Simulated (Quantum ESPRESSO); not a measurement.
# BaO (Fm-3m): a worked LO-TO splitting

Aim: work out the LO frequency and the static dielectric constant of BaO (Fm-3m) from one linear-response run, then check them.

Main program and level: Quantum ESPRESSO 7.5; DFT LDA, scalar-relativistic, plane waves, PseudoDojo norm-conserving pseudopotentials.

The database entry behind the starting cell differs from later determinations by our own check (about 0.7 % short), so it need not match the best structure at ambient conditions.

**1. Set-up**

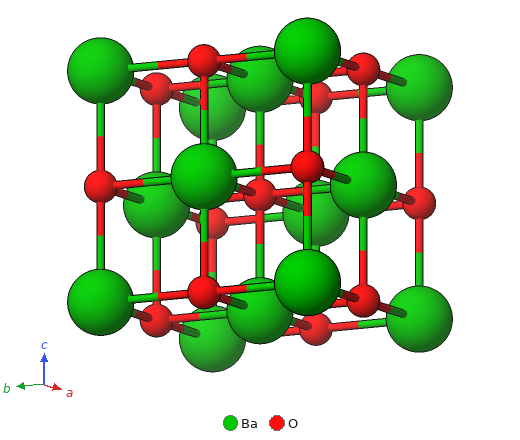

The cell as given, from a free direction (barium green, oxygen red). This picture shows the conventional cell, with its axes. Some periodic images of atoms are drawn too.

This is the cell after its relaxation at this level of theory, not the database cell from which that began.

**2. What the response run gave**

A linear-response run on the relaxed cell, with the response to an electric field; only its zone-centre results are used. Cutoff 84 Ry, k mesh 12×12×12.

What it wrote:

```text
[banners, grids, parts of the stress and lines that vanish by symmetry left out]
Program PHONON v.7.5
     Reading xml data from directory:

[...]
Exchange-correlation= PW
                           (   1   4   0   0   0   0   0)
[...]
kinetic-energy cut-off    =      84.0000  Ry
     charge density cut-off    =     336.0000  Ry
     convergence threshold     =      1.0E-18
[...]
Exchange-correlation= PW
                           (   1   4   0   0   0   0   0)
[...]
q = (   0.0000000   0.0000000   0.0000000 )
     49 Sym.Ops. (with q -> -q+G )
     G cutoff =  903.4516  (  28475 G-vectors)     FFT grid: ( 45, 45, 45)
     number of k points=    72
[...]
Mode symmetry, O_h (m-3m)  point group:
[...]
Dielectric constant
[...]
End of electric fields calculation
          Dielectric constant in cartesian axis
          (       4.328406114      -0.000000000      -0.000000000 )
          (      -0.000000000       4.328406114       0.000000000 )
          (      -0.000000000       0.000000000       4.328406114 )
          Effective charges (d Force / dE) in cartesian axis without acoustic sum rule applied (asr)
           atom    1  Ba    Mean Z*:        2.79617
      Ex  (        2.79617       -0.00000        0.00000 )
      Ey  (       -0.00000        2.79617        0.00000 )
      Ez  (        0.00000        0.00000        2.79617 )
           atom    2  O     Mean Z*:       -2.79633
      Ex  (       -2.79633        0.00000        0.00000 )
      Ey  (        0.00000       -2.79633        0.00000 )
      Ez  (        0.00000        0.00000       -2.79633 )
          Effective charges Sum: Mean:       -0.00016
[...]
Effective charges (d Force / dE) in cartesian axis with asr applied:
           atom    1  Ba    Mean Z*:        2.79625
[...]
atom    2  O     Mean Z*:       -2.79625
[...]
Representation #   1 modes #   1   2   3
[...]
End of self-consistent calculation
     Convergence has been achieved
     Representation #   2 modes #   4   5   6
[...]
End of self-consistent calculation
     Convergence has been achieved
[...]
Dielectric constant in cartesian axis
          (       4.328406114      -0.000000000      -0.000000000 )
          (      -0.000000000       4.328406114       0.000000000 )
          (      -0.000000000       0.000000000       4.328406114 )
          Effective charges (d Force / dE) in cartesian axis without acoustic sum rule applied (asr)
           atom    1  Ba    Mean Z*:        2.79617
      Ex  (        2.79617       -0.00000        0.00000 )
      Ey  (       -0.00000        2.79617        0.00000 )
      Ez  (        0.00000        0.00000        2.79617 )
           atom    2  O     Mean Z*:       -2.79633
      Ex  (       -2.79633        0.00000        0.00000 )
      Ey  (        0.00000       -2.79633        0.00000 )
      Ez  (        0.00000        0.00000       -2.79633 )
          Effective charges Sum: Mean:       -0.00016
[...]
Effective charges (d Force / dE) in cartesian axis with asr applied:
           atom    1  Ba    Mean Z*:        2.79625
[...]
atom    2  O     Mean Z*:       -2.79625
[...]
q = (    0.000000000   0.000000000   0.000000000 )
[...]
freq (    1) =      -0.027823 [THz] =      -0.928091 [cm-1]
     freq (    2) =      -0.027823 [THz] =      -0.928091 [cm-1]
     freq (    3) =      -0.027823 [THz] =      -0.928091 [cm-1]
     freq (    4) =       2.931670 [THz] =      97.789982 [cm-1]
     freq (    5) =       2.931670 [THz] =      97.789982 [cm-1]
     freq (    6) =       2.931670 [THz] =      97.789982 [cm-1]
[...]
Mode symmetry, O_h (m-3m)  point group:
     freq (   1-   3) =         -0.9  [cm-1]   --> T_1u G_15  G_4- I
     freq (   4-   6) =         97.8  [cm-1]   --> T_1u G_15  G_4- I

   JOB DONE.
```

```
                       quantity    value
             cell volume Ω (Å³)   40.516
                 mass of Ba (u)  137.327
                  mass of O (u)   15.999
     Born charge of Ba, raw (e)    2.796
      Born charge of O, raw (e)   -2.796
                             ε∞    4.328
ω(TO) after the sum rule (cm⁻¹)     97.8
```

**3. The calculation**

The charges must sum to zero over the cell; taking off their mean, 0.000 e, leaves Z* = 2.796 e on Ba. In the polar mode Ba moves against O, so the reduced mass is μ = 137.33 × 16.00 / 153.33 = 14.330 u.

A longitudinal wave builds up a field that adds to the restoring force: ω(LO)² = ω(TO)² + 4π Z*² / (μ Ω ε∞), in Hartree atomic units. With μ = 26121 electron masses and Ω = 273.42 bohr³ the second term is 3.1784e-06 Ha², or 153102 cm⁻² (1 Ha = 219474.6 cm⁻¹).

So ω(LO) = √(9573 + 153102) = 403.3 cm⁻¹, and by the Lyddane-Sachs-Teller relation ε₀ = ε∞ (ω(LO)/ω(TO))² = 73.56.

**4. Check against the program**

The analysis program adds the same non-analytic term to the full matrix, here for q along (1 0 0).

What it wrote:

```text
[banner, memory and clock lines left out]
Program DYNMAT v.7.5

     Reading Dynamical Matrix from file g.dyn
     ...Force constants read
     ...epsilon and Z* read

     Polarizability (A^3 units)
     multiply by 0.474053 for Clausius-Mossotti correction
        10.731437   -0.000000   -0.000000
        -0.000000   10.731437    0.000000
        -0.000000    0.000000   10.731437

     IR activities are in (D/A)^2/amu units

# mode   [cm-1]    [THz]      IR
    1     -0.00   -0.0000    0.0000
    2      0.00    0.0000    0.0000
    3      0.00    0.0000    0.0000
    4     97.84    2.9330   12.5889
    5     97.84    2.9330   12.5889
    6    403.33   12.0915   12.5889
```

ε₀ comes from the program's run without a direction of q.

```
    quantity  by hand  program
ω(LO) (cm⁻¹)    403.3    403.3
          ε₀    73.56    73.56
```

**5. Summary of results**

```json
{
  "TO mode": "97.84 cm⁻¹",
  "LO mode": "403.3 cm⁻¹",
  "static dielectric constant": "73.56"
}
```

The LO mode of BaO (Fm-3m) lies at 403 cm⁻¹, 305 cm⁻¹ above the TO mode; the formula meets the program within 0.1 cm⁻¹, as it must for a cubic crystal with one polar mode. ω(LO)² − ω(TO)² goes with Z*²/ε∞: an error of 5 % in ε∞ would move the LO mode by 9.1 cm⁻¹, and semilocal functionals tend to overestimate ε∞. These are harmonic values at zero temperature, at the volume of this functional, for the structure held cubic; stability elsewhere in the zone is no part of this calculation.

Measured cost of this study's runs, whether or not they are used above (LDA, BaO, 2 atoms, k-mesh 12×12×12, cutoff 84 Ry), on shared hosts:

| program | run | hardware | runs | wall time |
| --- | --- | --- | --- | --- |
| Quantum ESPRESSO's pw.x | SCF | 4 MPI ranks of Arm Neoverse V1 | 1 | 21 s |
| Quantum ESPRESSO's ph.x | phonons by linear response | 4 MPI ranks of Arm Neoverse V1 | 1 | 5.6 min |
| Quantum ESPRESSO's dynmat.x | zone-centre modes, IR and Raman | 1 thread of Arm Neoverse V1 | 2 | 0.46 s each |

Each time is that of one step. Some steps read the files of earlier runs, which need not all be listed here.

[Host names and launcher messages were left out of these logs when they were recorded.]

[Logs are printed without paths, hosts, clocks, repeated set-up lines and the standing remarks that a program may print on its own settings, such as how far it seeks lower states.]

[Hosts, paths, dates, database ids (printed as entryN), source tags and the programs' standing remarks are cut or masked in the printed files.]
